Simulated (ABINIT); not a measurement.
Input

```
ndtset 2

pp_dirpath "./"
pseudos "Ti.GGA_PBE-JTH.xml, Al.GGA_PBE-JTH.xml"

acell 3*1.0
rprim
     5.3617199334     0.0000000000     0.0000000000
     0.0000000000     5.3617199334     0.0000000000
     0.0000000000     0.0000000000     7.6705873125
ntypat 2
znucl 22 13
natom 2
typat 1 2
xred
     0.0000000000     0.0000000000     0.0000000000
     0.5000000000     0.5000000000     0.5000000000

ecut 18.0
pawecutdg 36.0
pawxcdev 0

ixc -109134

occopt 3
tsmear 0.00183747

nstep 100

iomode 3
prtwf 0
prteig 0
prtebands 0
enunit 1
prtden1 1
prtvha1 1
prtvclmb1 1
prtpot1 1

kptopt1 1
ngkpt1 9 9 7
nshiftk1 1
shiftk1 0.0 0.0 0.0
nband1 12
tolvrs1 1.0e-9

iscf2 -2
getden2 1
nband2 18
nbdbuf2 4
tolwfr2 1.0e-11
kptopt2 -7
ndivsm2 6
prteig2 1
prtvol2 -3
kptbounds2
     0.0000000000     0.0000000000     0.0000000000
     0.0000000000     0.5000000000     0.0000000000
     0.5000000000     0.5000000000     0.0000000000
     0.0000000000     0.0000000000     0.0000000000
     0.0000000000     0.0000000000     0.5000000000
     0.0000000000     0.5000000000     0.5000000000
     0.5000000000     0.5000000000     0.5000000000
     0.0000000000     0.0000000000     0.5000000000
```

Launched as:

```sh
abinit run.abi > log 2>&1
```

Below, planes, directions and counts refer to the conventional cell (a = 2.84 Å, b = 2.84 Å, c = 4.06 Å, α = 90.00°, β = 90.00°, γ = 90.00°).

Space group P4/mmm.

All numbers below come from Kohn-Sham DFT of a periodic cell, PW91, JTH PAW PBE v2.0 (ABINIT 10.8.3).

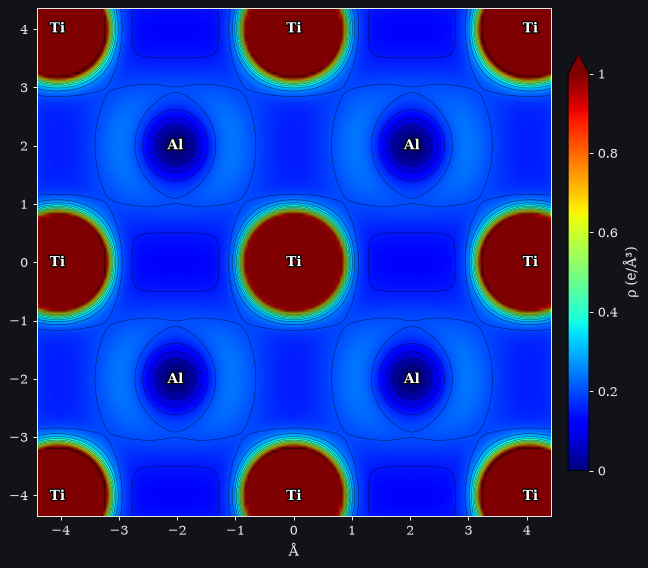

TiAl. Valence pseudo-density on the (11̄0) plane of the conventional cell.

In a PAW calculation such maps are meaningful between the atoms, not at the nuclei.

> Read the bonding off the picture.

Atoms in the plane: Ti and Al.
Ti–Al (2.85 Å): ρ is about 0.2 e/Å³ halfway.
Between the atoms the lowest density in this plane is 0.13 e/Å³.

Timing: the PW91 band structure behind this (2 atoms in its input) took 36 s on one thread of Arm Neoverse V1. The host was shared with other jobs, which can slow a run.
